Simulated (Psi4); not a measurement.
# B3LYP/6-31G(d) (Cartesian functions) run of C4H6 (methylenecyclopropane)

What is the vertical ionisation energy of C4H6 (methylenecyclopropane) at B3LYP/6-31G* (Cartesian functions)? 

The calculation is run with Psi4 1.11.

1 further run of the same task is left out (set aside as unsound or not needed).

**Experimental background.**

From NIST CCCBDB, for the gas: dipole moment 0.4 D.

The runs below are set against these values where they give the same quantity.

## (1) The structure to begin with

The species is C4H6 (10 atoms), meant as a singlet with charge 0. SMILES: `C=C1CC1`. Geometry: relaxed at PBE0-D4/def2-TZVP.

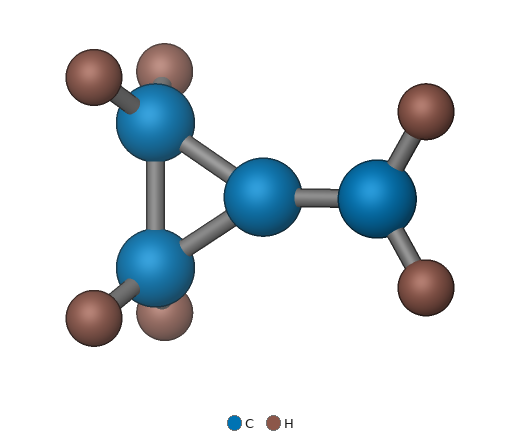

The structure, seen from a chosen angle (carbon blue, hydrogen brown).

## (2) A single-point energy at B3LYP/6-31G(d) (Cartesian functions)

calc.in

```
memory 2200 MB

molecule molecule1 {
  C
  C 1 1.314463
  C 2 1.458028 1 148.38186
  C 2 1.457992 1 148.42113 3 -179.97703
  H 1 1.084787 2 121.23259 4 -179.99495
  H 1 1.084785 5 117.52188 2 -179.99236
  H 3 1.085266 2 118.69947 1 -73.37819
  H 3 1.085277 7 114.39593 2 -148.15507
  H 4 1.085275 2 118.69993 1 -73.4053
  H 4 1.085274 9 114.39247 2 -148.15121
  symmetry c1
}

set basis 6-31G*
set reference rks
set puream false
set e_convergence 1e-09
set d_convergence 1e-08
set scf_type pk
set dft_radial_points 99
set dft_spherical_points 590

E, wfn = energy("b3lyp", return_wfn=True)
oeprop(wfn, "DIPOLE", "MULLIKEN_CHARGES", "QUADRUPOLE")
print_variables()
```

The run is started by

```sh
$ psi4 -i calc.in -o calc.out -n 1
```

calc.out:

```text
[...]
  Running in c1 symmetry.
[...]
  Nuclear repulsion =  109.841319143534506
[...]
  Multiplicity = 1
[...]
  Nalpha       = 15
  Nbeta        = 15
[...]
    Number of basis functions: 72
[...]
   @RKS iter   1:  -155.66769641761570   -1.08242e-01   1.00637e-02 ADIIS/DIIS
[...]
   @RKS iter  10:  -155.96223398194630   -3.06954e-12   1.56626e-09 DIIS
[...]
    Orbital Energies [Eh]
    ---------------------
    Doubly Occupied:
       1A    -10.192674     2A    -10.189341     3A    -10.189145
       4A    -10.175921     5A     -0.863057     6A     -0.712818
       7A     -0.606115     8A     -0.530762     9A     -0.476617
      10A     -0.462428    11A     -0.428977    12A     -0.369971
      13A     -0.304389    14A     -0.287300    15A     -0.252429
[...]
  @RKS Final Energy:  -155.96223398194630
   => Energetics <=
    Nuclear Repulsion Energy =            109.8413191435345055
    One-Electron Energy =                -425.5972465794578738
    Two-Electron Energy =                 179.1588449695975953
    DFT Exchange-Correlation Energy =     -19.3651515156205285
    Empirical Dispersion Energy =           0.0000000000000000
    VV10 Nonlocal Energy =                  0.0000000000000000
    Total Energy =                       -155.9622339819462979
[...]
 Multipole Moments:
 ------------------------------------------------------------------------------------
     Multipole            Electronic (a.u.)      Nuclear  (a.u.)        Total (a.u.)
 ------------------------------------------------------------------------------------
 L = 1.  Multiply by 2.5417464519 to convert [e a0] to [Debye]
 Dipole X            :          0.0002526           -0.0003255           -0.0000728
 Dipole Y            :          0.0007179           -0.0007444           -0.0000265
 Dipole Z            :         -0.3898859            0.5534917            0.1636058
 Magnitude           :                                                    0.1636058
 L = 2.  Multiply by 1.3450342976 to convert [e a0^2] to [Debye ang]
 Quadrupole XX       :        -30.3216350           11.8864387          -18.4351964
 Quadrupole XY       :          0.0093558           -0.0097319           -0.0003761
[...]
  Mulliken Charges: (a.u.)
   Center  Symbol    Alpha    Beta     Spin     Total
       1     C     3.21848  3.21848  0.00000 -0.43696
       2     C     2.88686  2.88686  0.00000  0.22627
       3     C     3.17991  3.17991  0.00000 -0.35981
       4     C     3.17993  3.17993  0.00000 -0.35986
       5     H     0.43053  0.43053  0.00000  0.13893
       6     H     0.43053  0.43053  0.00000  0.13893
       7     H     0.41844  0.41844  0.00000  0.16312
       8     H     0.41844  0.41844  0.00000  0.16311
       9     H     0.41844  0.41844  0.00000  0.16313
      10     H     0.41844  0.41844  0.00000  0.16313
[...]
```

Run time: 19 s. Hardware: 1 thread of AMD EPYC 7R43 (Zen 3), shared host; peak memory 1.3 GiB.

## (3) The doublet cation: energy and forces at UB3LYP/6-31G(d) (Cartesian functions)

job.json

```json
{
  "schema_name": "qcschema_input",
  "schema_version": 1,
  "molecule": {
    "schema_name": "qcschema_molecule",
    "schema_version": 2,
    "symbols": ["C", "C", "C", "C", "H", "H", "H", "H", "H", "H"],
    "geometry": [-2.3556381, 1.41599068, -1.56335153, -0.50493482, 0.30405693, -0.33508624, 1.0577364, -1.93608111, 0.02736323, 1.42872744, 0.441629, 1.62276451, -3.37225406, 0.44812965, -3.0573501, -2.92338742, 3.33536661, -1.12070208, 0.23081115, -3.57683581, 0.93847579, 2.48786224, -2.37676524, -1.37500252, 3.10404524, 1.57221434, 1.27467696, 0.84705084, 0.37227605, 3.58819307],
    "molecular_charge": 1,
    "molecular_multiplicity": 2,
    "fix_symmetry": "c1"
  },
  "driver": "gradient",
  "model": {
    "method": "b3lyp",
    "basis": "6-31G*"
  },
  "keywords": {
    "reference": "uks",
    "puream": false,
    "e_convergence": 1e-09,
    "d_convergence": 1e-08,
    "scf_type": "pk",
    "dft_radial_points": 99,
    "dft_spherical_points": 590,
    "maxiter": 100,
    "scf_properties": ["LOWDIN_CHARGES", "MULLIKEN_CHARGES", "DIPOLE"]
  }
}
```

The run is started by

```sh
$ psi4 --qcschema job.json -n 1 --memory 2200MB
```

stdout (excerpt; [...] marks lines left out):

```text
[...]
  Running in c1 symmetry.
[...]
  Nuclear repulsion =  109.841328048220618
[...]
  Multiplicity = 2
[...]
  Nalpha       = 15
  Nbeta        = 14
[...]
    Number of basis functions: 72
[...]
   @UKS iter   1:  -155.45671734445185    1.02738e-01   7.60049e-03 ADIIS/DIIS
[...]
   @UKS iter  14:  -155.61264323613807   -2.87059e-12   6.06009e-09 DIIS
[...]
   @S^2 Observed:                7.517648275E-01
[...]
  @UKS Final Energy:  -155.61264323613807
   => Energetics <=
    Nuclear Repulsion Energy =            109.8413280482206176
    One-Electron Energy =                -417.7667877500529698
    Two-Electron Energy =                 171.4261087133237424
    DFT Exchange-Correlation Energy =     -19.1132922476294951
    Empirical Dispersion Energy =           0.0000000000000000
    VV10 Nonlocal Energy =                  0.0000000000000000
    Total Energy =                       -155.6126432361380694
[...]
 Multipole Moments:
[...]
  Mulliken Charges: (a.u.)
   Center  Symbol    Alpha    Beta     Spin     Total
       1     C     3.44131  2.81145  0.62986 -0.25276
       2     C     3.02655  2.66038  0.36617  0.31307
       3     C     3.17505  3.18199 -0.00693 -0.35704
       4     C     3.17506  3.18199 -0.00693 -0.35704
       5     H     0.34472  0.37225 -0.02753  0.28303
       6     H     0.34472  0.37224 -0.02753  0.28304
       7     H     0.37314  0.35495  0.01820  0.27191
       8     H     0.37316  0.35491  0.01825  0.27193
       9     H     0.37314  0.35494  0.01820  0.27192
      10     H     0.37315  0.35491  0.01824  0.27193
[...]
  -Total Gradient:
     Atom            X                  Y                   Z
    ------   -----------------  -----------------  -----------------
       1        0.073222673104    -0.043994006919     0.048583532371
       2       -0.086864743850     0.052232201325    -0.057638263198
       3        0.001757400046    -0.006779336342    -0.001838572257
       4        0.003346249983     0.003675977251     0.005225847117
       5        0.002861530826     0.001055943490     0.003367027155
       6        0.002080716997    -0.004035795525    -0.000081418598
       7        0.003923504589     0.005208403862     0.001237995098
       8       -0.000723334496     0.002727014112     0.006003221720
       9       -0.002130227597    -0.006279536674    -0.000048689056
      10        0.002526354709    -0.003810938605    -0.004810597303
[...]
```

Wall time 49 s (1 thread of AMD EPYC 7R43 (Zen 3), shared host); peak memory 1.3 GiB.

## (4) Summary of results

At B3LYP/6-31G* (Cartesian functions):

| quantity | value |
| --- | --- |
| singlet C4H6: total energy | -155.96223 Eh |
| singlet C4H6: dipole moment | 0.42 D |
| singlet C4H6: HOMO energy | -6.87 eV |
| singlet C4H6: LUMO energy | 0.46 eV |
| singlet C4H6: HOMO–LUMO gap | 7.33 eV |
| doublet cation: total energy | -155.61264 Eh |
| doublet cation: HOMO energy (highest over α and β) | -14.67 eV |
| doublet cation: LUMO energy (lowest over α and β) | -12.12 eV |
| doublet cation: ⟨S²⟩ | 0.752 |
| doublet cation: largest force on an atom | 5.996 eV/Å |
| vertical ionisation energy (to the doublet cation) | 9.513 eV |

In words: Removing an electron at fixed nuclei costs 9.51 eV (918 kJ/mol). −ε(HOMO) before ionisation, 6.87 eV, is 2.64 eV below this ionisation energy. At B3LYP/6-31G*: Experiment gives 0.40 D for the dipole moment (NIST CCCBDB), so the computed value is 0.02 D (4 %) too high. Mulliken charges (doublet cation) run from -0.36 on C3 to +0.31 on C2; they depend strongly on the basis.
